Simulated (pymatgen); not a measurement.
# X-ray powder lines of Si₃N₄

Si₃N₄, cubic, space group Fd3̄m (No. 227), a = 7.676 Å. This is a computed pattern, not a measured one: kinematic X-ray intensities for Cu Kα₁ radiation (1.5406 Å) from 0° to 105°, with B factors of 0.6 to 0.8 Å² and neutral spherical atoms. Lines under 0.5 % of the strongest are left out.

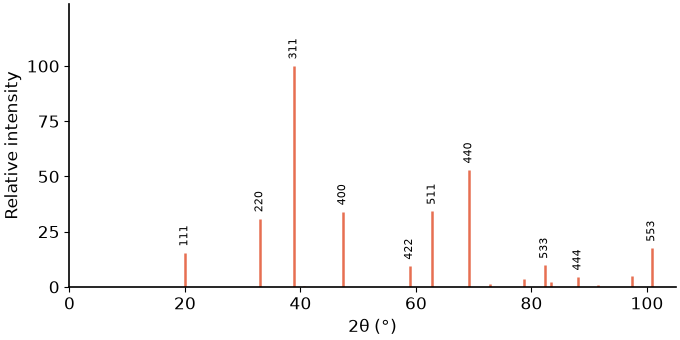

The strongest line is (311) at 2θ = 38.88°, which by Bragg's law belongs to a spacing of 2.315 Å. The next strongest, (440) at 69.17°, reaches 53 % of it. Mixed indices such as (100) or (110) don't occur, because the cell is face-centred. (311) gathers 24 equivalent planes, which helps it to its height in a powder.

Measured cost: 2.3 s on 1 thread of Arm Neoverse N1, shared host (pymatgen, X-ray powder pattern, Si3N4).
